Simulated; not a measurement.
# Magnetic state of LaCrGe3 from several starts

A self-consistent run ends on one state, which hangs on the start. Several orders of LaCrGe3 are therefore started and their energies compared.

Calculated with an electronic-structure code; LDA; plane-wave spin-polarised DFT, collinear, default PAW files, self-consistent single point.

**Measured values to reproduce.**

“Magnetic and structural properties of the intermetallic Ce(1-x)LaxCrGe3 series of compounds” (2021, arxiv:2109.07366) reports for LaCrGe3, hexagonal perovskite, by neutron powder diffraction (arc-melted, annealed polycrystal, 5 K): moment (ordered Cr moment along c) 1.4 ± 0.05 μB.

In doubt: warnings of the run leave room for a lower electronic state (step 4), so energies may not be the lowest and differences between runs may mislead.

## 1. Starting point

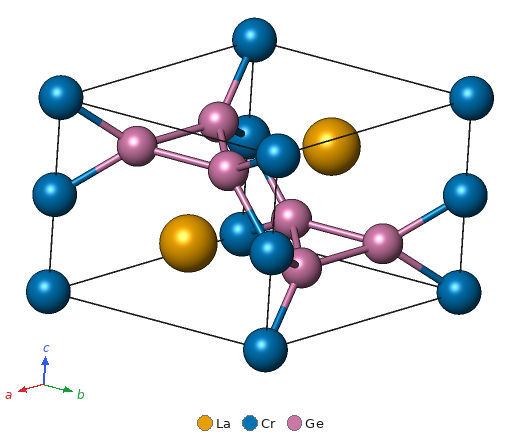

Start, viewed from a free direction; lanthanum orange, chromium blue, germanium pink. Bonds to atoms that aren't drawn are left out. Some periodic images of atoms are drawn too.

## 2. Order 1, typed as ferro ++

The first start has every moment pointing the same way.

File input.yaml:

```yaml
crystal:
  lattice:
    - [6.2004, 0.0, 0.0]
    - [-3.1002, 5.3697039136, 0.0]
    - [0.0, 0.0, 5.766]
  atoms:
    - { symbol: La, position: [0.3333333333, 0.6666666667, 0.75] }
    - { symbol: La, position: [0.6666666667, 0.3333333333, 0.25] }
    - { symbol: Cr, position: [0.0, 0.0, 0.0], spin: 2.5 }
    - { symbol: Cr, position: [0.0, 0.0, 0.5], spin: 2.5 }
    - { symbol: Ge, position: [0.19335, 0.3867, 0.25] }
    - { symbol: Ge, position: [0.80665, 0.19335, 0.75] }
    - { symbol: Ge, position: [0.6133, 0.80665, 0.25] }
    - { symbol: Ge, position: [0.80665, 0.6133, 0.75] }
    - { symbol: Ge, position: [0.19335, 0.80665, 0.25] }
    - { symbol: Ge, position: [0.3867, 0.19335, 0.75] }
magnetization:
  spin_polarized: true
kpoints:
  mp_grid: { grid: [6, 6, 6] }
hamiltonian:
  xc: lda
scf:
  occupations: { method: fermi_dirac, width: 0.05 }
checkpoint:
  write: ground.run
  compress: false
  write_wavefunctions: false
  write_every: 100000
```

Run with:

```console
dft run input.yaml --threads 8 --pin off --max-ram 16384MiB --backend cpu --events-out ev --progress --plain --runs-dir out
```

Numbers of over 12 decimals in the logs are rounded to 6 here.

Output:

```text
Engine: dft, aarch64-unknown-linux-gnu
Pseudopotentials: kind: paw
Pseudopotential: La, paw, valence charge 11, recommended cutoff 420 eV (normal), La.paw
Pseudopotential: Cr, paw, valence charge 14, recommended cutoff 420 eV (normal), Cr.paw
Pseudopotential: Ge, paw, valence charge 14, recommended cutoff 420 eV (normal), Ge.paw
Functional definition: SPW92
  exchange = slater_x
  correlation = pw_c
Crystal: 10 atoms, lattice volume = 191.975 Å³
Basis set: ecut = 420 eV, 3769 PW (Γ)
Bands: 84, of which v1, the nominal top of the filled ones, is band 67 counted from 1 (66 counted from 0)
Symmetry: 24 space group operations
Space group: P63/mmc (ITA 194), of the structure as read, at distance tolerance 5.8e-5 Å
Magnetic group: BNS 194.263 (UNI 1493), of the structure as read, at distance tolerance 5.8e-5 Å
k-points: 28 of 216
Non-local potential: La, projectors of the file, l = 0: 3, l = 1: 2, l = 2: 2, l = 3: 3
Non-local potential: Cr, projectors of the file, l = 0: 3, l = 1: 2, l = 2: 3, l = 3: 1
Non-local potential: Ge, projectors of the file, l = 0: 2, l = 1: 2, l = 2: 3, l = 3: 1
PAW form: soft (Blöchl's): semilocal exchange-correlation on the pseudo side does not see the compensation charge
PAW frozen core: La, regenerated for the run's functional, and the local potential with it (the file was generated under x = pbe(κ = 0.804, μ = 0.219515), c = pbe(β = 0.066725))
PAW frozen core: Cr, regenerated for the run's functional, and the local potential with it (the file was generated under x = pbe(κ = 0.804, μ = 0.219515), c = pbe(β = 0.066725))
PAW frozen core: Ge, regenerated for the run's functional, and the local potential with it (the file was generated under x = pbe(κ = 0.804, μ = 0.219515), c = pbe(β = 0.066725))
PAW one-centre angular grid: La, 590 points (default); XC on 64 Gauss nodes
PAW one-centre angular grid: Cr, 590 points (default); XC on 64 Gauss nodes
PAW one-centre angular grid: Ge, 590 points (default); XC on 64 Gauss nodes
Initial density: superposition of atomic densities (chi_scale 0.1, normalization cell, long waves kept (reshape's long-wave potential 0.00 eV rms))
Starting moments: Σ|m| = 5 μB on 2 of 10 sites
Initial wavefunctions: pseudopotential atomic-orbital guess
Functional: x = slater, c = lda
SCF iter   1: F=—  HF=-44087.602918 eV  |F-HF|=—  |Δ(HF+E_count)|=         —  Δρ=1.48e-1 (↑1.48e-1 ↓5.33e-2)  dr2=1.26e2  dr2_m=4.36e0  M=1.520 μB ∫|m|=1.888 μB  β_m=0.30  ethr=3.10e-3  ⟨swp⟩=5.9  Hψ=14803  notcnv=0
Mixer restart at iter 1: flushing history
preconditioner: auto → Kerker (q_TF=auto, 2.570 Å⁻¹)  [metal: Δε(μ)=0.017 eV  Ē_g=16.434 eV  σ=0.050 eV  W_gap=0.08  n_scr=58 (ndim 8)  ℏωp=28.6 eV  f_vac=0.000  D(μ)=4.59/eV (n_scr^D=26)]
spin=Collinear: Kerker preconditioning applied to the charge; magnetization (m = ρ↑ − ρ↓) channel mixes plain (no charge-response kernel on spin).
SCF iter   2: F=—  HF=-44096.839394 eV  |F-HF|=—  |Δ(HF+E_count)|=    9.24e0  Δρ=1.97e-2 (↑1.97e-2 ↓1.69e-2)  dr2=2.37e0  dr2_m=1.65e-1  M=2.523 μB ∫|m|=3.429 μB  β_m=0.30  ethr=3.10e-3  ⟨swp⟩=6.2  Hψ=16553  notcnv=0  defer=3
SCF iter   3: F=—  HF=-44096.596371 eV  |F-HF|=—  |Δ(HF+E_count)|=   2.43e-1  Δρ=1.34e-2 (↑1.34e-2 ↓1.22e-2)  dr2=8.93e-1  dr2_m=7.46e-2  M=2.535 μB ∫|m|=3.476 μB  β_m=0.56  ethr=1.77e-3  ⟨swp⟩=3.4  Hψ=6717  notcnv=0  defer=145
SCF iter   4: F=—  HF=-44097.176359 eV  |F-HF|=—  |Δ(HF+E_count)|=   5.80e-1  Δρ=7.49e-3 (↑7.49e-3 ↓6.31e-3)  dr2=5.44e-1  dr2_m=2.79e-3  M=2.547 μB ∫|m|=3.542 μB  β_m=0.64  ethr=6.67e-4  ⟨swp⟩=3.6  Hψ=9812  notcnv=0  defer=168
SCF iter   5: F=—  HF=-44097.423721 eV  |F-HF|=—  |Δ(HF+E_count)|=   2.47e-1  Δρ=5.97e-3 (↑5.97e-3 ↓4.11e-3)  dr2=4.18e-1  dr2_m=2.20e-3  M=2.543 μB ∫|m|=3.537 μB  β_m=0.71  ethr=4.06e-4  ⟨swp⟩=3.6  Hψ=6730  notcnv=0  defer=192
SCF iter   6: F=—  HF=-44097.463027 eV  |F-HF|=—  |Δ(HF+E_count)|=   3.93e-2  Δρ=1.70e-3 (↑1.70e-3 ↓1.02e-3)  dr2=4.74e-2  dr2_m=8.45e-4  M=2.536 μB ∫|m|=3.528 μB  β_m=0.77  ethr=3.12e-4  ⟨swp⟩=3.9  Hψ=7400  notcnv=0  defer=254
SCF iter   7: F=—  HF=-44097.456705 eV  |F-HF|=—  |Δ(HF+E_count)|=   6.32e-3  Δρ=9.51e-4 (↑9.51e-4 ↓4.92e-4)  dr2=5.21e-3  dr2_m=6.06e-4  M=2.546 μB ∫|m|=3.562 μB  β_m=0.80  ethr=3.54e-5  ⟨swp⟩=3.8  Hψ=8221  notcnv=0  defer=295
SCF iter   8: F=—  HF=-44097.455216 eV  |F-HF|=—  |Δ(HF+E_count)|=   1.49e-3  Δρ=7.35e-4 (↑7.35e-4 ↓1.83e-4)  dr2=2.39e-3  dr2_m=1.64e-4  M=2.551 μB ∫|m|=3.582 μB  β_m=0.90  ethr=3.88e-6  ⟨swp⟩=2.0  Hψ=8521  notcnv=0  defer=295
SCF iter   9: F=—  HF=-44097.455349 eV  |F-HF|=—  |Δ(HF+E_count)|=   1.32e-4  Δρ=1.13e-4 (↑1.13e-4 ↓9.60e-5)  dr2=6.94e-5  dr2_m=1.40e-5  M=2.552 μB ∫|m|=3.589 μB  β_m=0.95  ethr=1.78e-6  ⟨swp⟩=2.0  Hψ=5542  notcnv=0  defer=295
SCF iter  10: F=—  HF=-44097.455333 eV  |F-HF|=—  |Δ(HF+E_count)|=   1.59e-5  Δρ=5.55e-5 (↑5.55e-5 ↓1.79e-5)  dr2=1.85e-5  dr2_m=7.76e-7  M=2.553 μB ∫|m|=3.594 μB  β_m=0.97  ethr=5.18e-8  ⟨swp⟩=2.0  Hψ=8099  notcnv=0  defer=295
SCF iter  11: F=—  HF=-44097.455335 eV  |F-HF|=—  |Δ(HF+E_count)|=   2.12e-6  Δρ=8.69e-6 (↑8.69e-6 ↓8.68e-6)  dr2=1.08e-6  dr2_m=9.35e-10  M=2.553 μB ∫|m|=3.595 μB  β_m=0.99  ethr=1.38e-8  ⟨swp⟩=2.0  Hψ=6229  notcnv=0  defer=295
SCF iter  12: F=—  HF=-44097.455335 eV  |F-HF|=—  |Δ(HF+E_count)|=   3.80e-7  Δρ=5.61e-6 (↑5.61e-6 ↓1.92e-6)  dr2=1.57e-7  dr2_m=8.61e-9  M=2.553 μB ∫|m|=3.595 μB  β_m=0.99  ethr=8.08e-10  ⟨swp⟩=2.0  Hψ=7564  notcnv=0  defer=295
SCF iter  13: F=—  HF=-44097.455335 eV  |F-HF|=—  |Δ(HF+E_count)|=   2.07e-8  Δρ=3.04e-7 (↑2.68e-7 ↓3.04e-7)  dr2=4.80e-10  dr2_m=4.25e-11  M=2.553 μB ∫|m|=3.595 μB  β_m=0.98  ethr=1.17e-10  ⟨swp⟩=2.1  Hψ=6277  notcnv=0  defer=295
SCF iter  14: F=-44097.455335 eV  HF=-44097.455335 eV  |F-HF|=3.30e-9  |Δ(HF+E_count)|=  6.40e-10  Δρ=5.74e-7 (↑5.74e-7 ↓4.11e-7)  dr2=3.39e-9  dr2_m=1.31e-11  M=2.553 μB ∫|m|=3.595 μB  ethr=1.00e-12  ⟨swp⟩=8.7  Hψ=20146  notcnv=0
SCF 1 converged in 14 iterations: F = -44097.455335 eV  dr2 = 3.39e-9
  greatest PAW one-centre occupation: 1.000 electrons in one spin orbital (limit 2), on the Cr atom at site 3 (counted from 0), in its partial waves of l = 0
SCF converged after 14 iterations
Magnetization: 2.5530 μB (68.2765 up, 65.7235 down)
Absolute magnetization: 3.5960 μB (∫|ρ↑−ρ↓|, with the PAW one-centre terms)
Spin contamination: 0.1976 ħ² per cell (⟨S²⟩ above its minimum at these occupations)
Per-site moments (μB) at R_I (Å): [(-0.047808, 1.284284), (-0.047808, 1.284284), (1.390687, 1.042706), (1.390687, 1.042706), (-0.028873, 1.042706), (-0.028873, 1.042706), (-0.028873, 1.042706), (-0.028873, 1.042706), (-0.028873, 1.042706), (-0.028873, 1.042706)]
Free energy (F): -44097.455335 eV
Harris-Foulkes:  -44097.455335 eV  (|F-HF|=3.30e-9)
Internal energy: -44097.419812 eV  (E = F + TS)
E sigma→0 (E₀):  -44097.437574 eV
Entropy (-TS):   -0.035523 eV (-3.552 meV/atom)
Fermi energy:    13.053502 eV
--- Per-component energies (eV) ---
  E_band       = -1026.984560
  E_kinetic    = 1747.623084
  E_local      = -17624.132501  (includes V_loc(G=0)·N_el)
  E_nonlocal   = 2898.080736
  E_hartree    = 7757.925826
  E_xc         = -1008.981266
  E_vxc        = -1046.163924  (∫ρ·V_xc dr)
  E_paw        = -24420.046783  (= ΣΔE_a)
  E_vpaw       = -2518.249982  (= ΣTr[D̂ρ^β])
  E_aug_tail   = 0.002467  (compensation charges beyond the density's cutoff)
  E_ewald      = -13460.717014
  E_core_change = 12.825640  (= ΣΔE_core)
  E_smearing   = -0.035523  (= −TS)
  E_closure    = -0.000000  (closes the sum)
  Σ components = -44097.455335   (vs F -44097.455335, Δ=0.00e0)
```

Wall time 27 s (8 threads of Arm Neoverse N1, shared host); peak memory 1.4 GiB.

Site moment by atom:

```
atom  site moment (μB)
 La1             -0.05
 La2             -0.05
 Cr3              1.39
 Cr4              1.39
 Ge5             -0.03
 Ge6             -0.03
 Ge7             -0.03
 Ge8             -0.03
 Ge9             -0.03
Ge10             -0.03
```

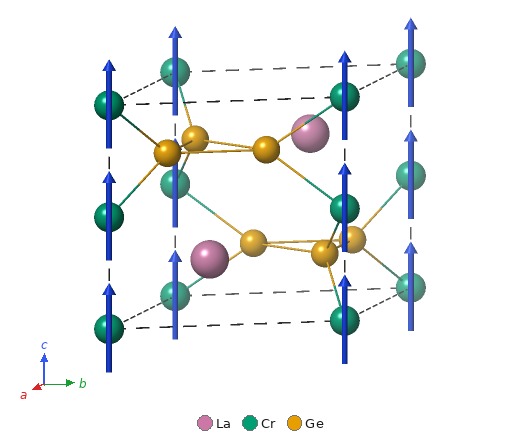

Site moment as arrows, the longest 1.39 μB. Up and down stand for the sign. Arrows give size and sign along the axis of quantisation, drawn up and down the page. Bonds to atoms that aren't drawn are left out. Some periodic images of atoms are drawn too.

The run ends ferromagnetic, with moments up to 1.39 μB.

## 3. Order 2, typed as antiferro +−

Now an order with opposed moments, at the same cutoff and smearing.

Changes to input.yaml since step 2:

```diff
@@ -9,3 +9,3 @@
     - { symbol: Cr, position: [0.0, 0.0, 0.0], spin: 2.5 }
-    - { symbol: Cr, position: [0.0, 0.0, 0.5], spin: 2.5 }
+    - { symbol: Cr, position: [0.0, 0.0, 0.5], spin: -2.5 }
     - { symbol: Ge, position: [0.19335, 0.3867, 0.25] }
```

Output:

```text
[...]
Crystal: 10 atoms, lattice volume = 191.975 Å³
Basis set: ecut = 420 eV, 3769 PW (Γ)
Bands: 84, of which v1, the nominal top of the filled ones, is band 67 counted from 1 (66 counted from 0)
Symmetry: 12 space group operations
[...]
k-points: 34 of 216
[...]
Starting moments: Σ|m| = 5 μB on 2 of 10 sites
Starting magnetic order: altermagnet, g-wave, bulk spin-momentum locking; spin-degenerate planes through Γ normal to [0 0 1], [1 -1 0], [1 2 0], [2 1 0] of the run's lattice
[...]
SCF iter   1: F=—  HF=-44088.955026 eV  |F-HF|=—  |Δ(HF+E_count)|=         —  Δρ=1.06e-1 (↑1.06e-1 ↓1.06e-1)  dr2=1.19e2  dr2_m=3.13e0  M=-0.000 μB ∫|m|=2.536 μB  β_m=0.30  ethr=3.10e-3  ⟨swp⟩=5.9  Hψ=18413  notcnv=0
[...]
SCF iter  37: F=-44097.455335 eV  HF=-44097.455335 eV  |F-HF|=2.36e-8  |Δ(HF+E_count)|=   3.27e-9  Δρ=1.75e-6 (↑1.75e-6 ↓1.09e-6)  dr2=2.33e-8  dr2_m=2.89e-10  M=2.553 μB ∫|m|=3.595 μB  ethr=1.23e-11  ⟨swp⟩=9.3  Hψ=24522  notcnv=0
SCF 1 converged in 37 iterations: F = -44097.455335 eV  dr2 = 2.33e-8
[...]
WARN: the starting moments were not kept: 1 of 2 ended reversed and 1 kept their direction, counting a site from 0.1 μB. The largest reversed, site 3 (counted from 0, in the order of the report's site_moments_mub), started with -2.5 μB and closes at +1.4e0 μB in its sphere. The starting moments cancel, and the net magnetisation is 2.6e0 μB in size, over 0.1 of its absolute magnetisation of 3.5e0 μB. The SCF closed on [...]
SCF converged after 37 iterations
Magnetization: 2.5530 μB (68.2765 up, 65.7235 down)
Absolute magnetization: 3.5960 μB (∫|ρ↑−ρ↓|, with the PAW one-centre terms)
[...]
Per-site moments (μB) at R_I (Å): [(-0.047807, 1.284284), (-0.047807, 1.284284), (1.390666, 1.042706), (1.390699, 1.042706), (-0.028872, 1.042706), (-0.028872, 1.042706), (-0.028872, 1.042706), (-0.028872, 1.042706), (-0.028872, 1.042706), (-0.028872, 1.042706)]
Free energy (F): -44097.455335 eV
[...]
Internal energy: -44097.419812 eV  (E = F + TS)
E sigma→0 (E₀):  -44097.437573 eV
Entropy (-TS):   -0.035523 eV (-3.552 meV/atom)
Fermi energy:    13.053476 eV
[...]
```

Wall time 90 s (8 threads); peak memory 1.6 GiB.

Site moment by atom:

```
atom  site moment (μB)
 La1             -0.05
 La2             -0.05
 Cr3              1.39
 Cr4              1.39
 Ge5             -0.03
 Ge6             -0.03
 Ge7             -0.03
 Ge8             -0.03
 Ge9             -0.03
Ge10             -0.03
```

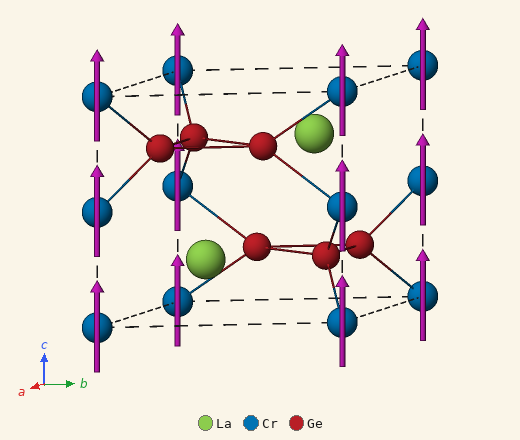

Site moment as arrows, the longest 1.39 μB. Up and down stand for the sign. Arrows give size and sign along the axis of quantisation, drawn up and down the page. Bonds to atoms that aren't drawn are left out. Some periodic images of atoms are drawn too.

The run ends ferromagnetic, with moments up to 1.39 μB; some typed moments turned over.

## 4. Start 3: antiferro q=(0,1/2,0) +−+−

Wavevectors q are in fractions of the reciprocal vectors of the first cell as typed.

This order needs a doubled cell of 20 atoms.

File input.yaml:

```yaml
crystal:
  lattice:
    - [6.2004, 0.0, 0.0]
    - [-6.2004, 10.7394078272, 0.0]
    - [0.0, 0.0, 5.766]
  atoms:
    - { symbol: La, position: [0.3333333333, 0.3333333334, 0.75] }
    - { symbol: La, position: [0.3333333333, 0.8333333333, 0.75] }
    - { symbol: La, position: [0.6666666667, 0.1666666666, 0.25] }
    - { symbol: La, position: [0.6666666667, 0.6666666666, 0.25] }
    - { symbol: Cr, position: [0.0, 0.0, 0.0], spin: 2.5 }
    - { symbol: Cr, position: [0.0, 0.5, 0.0], spin: -2.5 }
    - { symbol: Cr, position: [0.0, 0.0, 0.5], spin: 2.5 }
    - { symbol: Cr, position: [0.0, 0.5, 0.5], spin: -2.5 }
    - { symbol: Ge, position: [0.19335, 0.19335, 0.25] }
    - { symbol: Ge, position: [0.19335, 0.69335, 0.25] }
    - { symbol: Ge, position: [0.80665, 0.096675, 0.75] }
    - { symbol: Ge, position: [0.80665, 0.596675, 0.75] }
    - { symbol: Ge, position: [0.6133, 0.403325, 0.25] }
    - { symbol: Ge, position: [0.6133, 0.903325, 0.25] }
    - { symbol: Ge, position: [0.80665, 0.30665, 0.75] }
    - { symbol: Ge, position: [0.80665, 0.80665, 0.75] }
    - { symbol: Ge, position: [0.19335, 0.403325, 0.25] }
    - { symbol: Ge, position: [0.19335, 0.903325, 0.25] }
    - { symbol: Ge, position: [0.3867, 0.096675, 0.75] }
    - { symbol: Ge, position: [0.3867, 0.596675, 0.75] }
magnetization:
  spin_polarized: true
kpoints:
  mp_grid: { grid: [6, 3, 6] }
hamiltonian:
  xc: lda
scf:
  occupations: { method: fermi_dirac, width: 0.05 }
checkpoint:
  write: ground.run
  compress: false
  write_wavefunctions: false
  write_every: 100000
```

Output:

```text
[...]
Crystal: 20 atoms, lattice volume = 383.950 Å³
Basis set: ecut = 420 eV, 7517 PW (Γ)
Bands: 167, of which v1, the nominal top of the filled ones, is band 134 counted from 1 (133 counted from 0)
Symmetry: 8 space group operations
[...]
k-points: 32 of 108
[...]
Starting moments: Σ|m| = 10 μB on 4 of 20 sites
[...]
Free energy (F): -88194.887925 eV
[...]
Internal energy: -88194.820994 eV  (E = F + TS)
E sigma→0 (E₀):  -88194.854459 eV
Entropy (-TS):   -0.066931 eV (-3.347 meV/atom)
Fermi energy:    13.005153 eV
[...]
[key lines of the parts left out:]
SCF converged after 15 iterations
Magnetization: 0.0000 μB (134.0000 up, 134.0000 down)
```

The job ended after 2.3 min (8 threads; peak memory 4.6 GiB).

Site moment by atom:

```
atom  site moment (μB)
 La1              0.01
 La2             -0.01
 La3             -0.01
 La4              0.01
 Cr5              1.38
 Cr6             -1.38
 Cr7              1.38
 Cr8             -1.38
 Ge9             -0.02
Ge10              0.02
Ge11             -0.02
Ge12              0.02
Ge13              0.02
Ge14             -0.02
Ge15              0.02
Ge16             -0.02
Ge17              0.02
Ge18             -0.02
Ge19             -0.02
Ge20              0.02
```

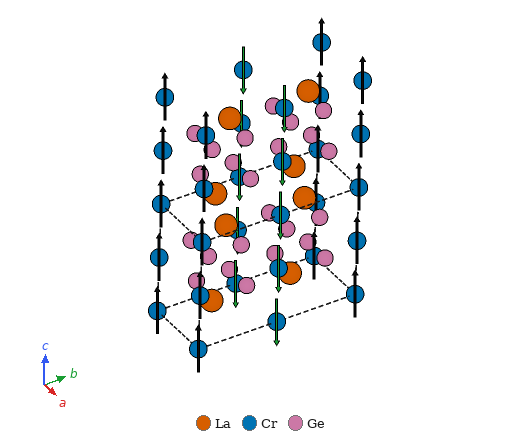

Site moment as arrows, the longest 1.38 μB. Up and down stand for the sign. Arrows give size and sign along the axis of quantisation, drawn up and down the page. The two directions have two colours. 1×1×2 cells are drawn. Some periodic images of atoms are drawn too.

The run ends antiferromagnetic, with moments up to 1.38 μB, 1.14 meV an atom above the first run in free energy.

## 5. Run 4 (antiferro q=(0,1/2,0) +−−+)

The cell is doubled to 20 atoms to hold this order.

Changes to input.yaml since step 4:

```diff
@@ -12,4 +12,4 @@
     - { symbol: Cr, position: [0.0, 0.5, 0.0], spin: -2.5 }
-    - { symbol: Cr, position: [0.0, 0.0, 0.5], spin: 2.5 }
-    - { symbol: Cr, position: [0.0, 0.5, 0.5], spin: -2.5 }
+    - { symbol: Cr, position: [0.0, 0.0, 0.5], spin: -2.5 }
+    - { symbol: Cr, position: [0.0, 0.5, 0.5], spin: 2.5 }
     - { symbol: Ge, position: [0.19335, 0.19335, 0.25] }
```

Output:

```text
[... 8 set-up lines as in the run before ...]
Crystal: 20 atoms, lattice volume = 383.950 Å³
Basis set: ecut = 420 eV, 7517 PW (Γ)
[...]
Starting moments: Σ|m| = 10 μB on 4 of 20 sites; this step starts from the density that it was given
[...]
the translation (0, 0.5, 0) carries every atom to within crystal.symmetry.tolerance of an atom of its element with the starting moment reversed, but both spin channels are solved: the run starts from a saved state that isn't shown to keep it, or this solve from the single point that its walk made first
[...]
spin=Collinear: Kerker preconditioning applied to the charge; magnetization (m = ρ↑ − ρ↓) channel mixes plain (no charge-response kernel on spin).
[...]
```

The job ended after 13 min (8 threads; peak memory 12 GiB).

The run was cut off at its time limit.

## 6. The states side by side

Lowest of the starts tried; no proof of the ground state; «order kept» is no where a typed moment turned over or fell under 0.15 μB. Ranking, by row:

```
               typed order        final state  order kept  energy over the lowest (meV an atom)  energy (meV a magnetic atom)  largest moment (μB)  net moment (μB a cell)  atoms
                  ferro ++      ferromagnetic         yes                                     0                             0                1.391                   2.553     10
              antiferro +-      ferromagnetic          no                                     0                             0                1.391                   2.553     10
antiferro q=(0,1/2,0) +-+-  antiferromagnetic         yes                                 1.137                         5.686                1.382                       0     20
```

## 7. What came out

```yaml
lowest_state_found: ferromagnetic (typed ferro ++)
largest_site_moment_in_that_state: 1.39 μB
net_moment_a_cell_in_that_state: 2.55 μB
next_state: antiferromagnetic, 5.69 meV a magnetic atom higher
```

In words: Of the runs that finished, the ferromagnetic state from the start «ferro ++» lies lowest, with moments up to 1.39 μB, 5.7 meV a magnetic atom below the next, an antiferromagnetic state. 1 of 3 starts lost or turned typed moments, so their energies belong to the state reached, not the one typed. The moments on Cr change by no more than 1 % between the orders, so they keep their size. Not in the ranking, since the run did not finish: «antiferro q=(0,1/2,0) +−−+».

**Limits.** Only free energies at a smearing of 0.05 eV are compared; with states at the Fermi level the differences shift at zero width. Only 2 distinct collinear end states were compared; further patterns, canted and longer-period orders are not in the ranking. Computed site moments are spin alone, inside a sphere; measured ones hold the orbital part as well. The cell is a database entry; whether it is the phase that this substance takes at low temperature was not checked, so the results belong to this structure alone.

Comparison with the measured values:

| quantity | measured | LDA |
| --- | --- | --- |
| moment (Cr) (μB) | 1.4 | 1.39 (-0.7 %) |

Measured values from arxiv:2109.07366 (2021).

Verdict: The moment is off by -0.7 %. No cell relaxation is part of this session.

[Logs and program files are shortened in this print: banners, set-up blocks, solver, clock and traceback lines can be left out without a mark of their own.]

[Logs are printed without paths, hosts, clocks, repeated set-up lines and the standing remarks that a program may print on its own settings, such as how far it seeks lower states.]

[Hosts, paths, dates, database ids (printed as entryN), source tags and the programs' standing remarks are cut or masked in the printed files.]

[Where a cell is said to come from a database of computed structures, the database is the Materials Project.]
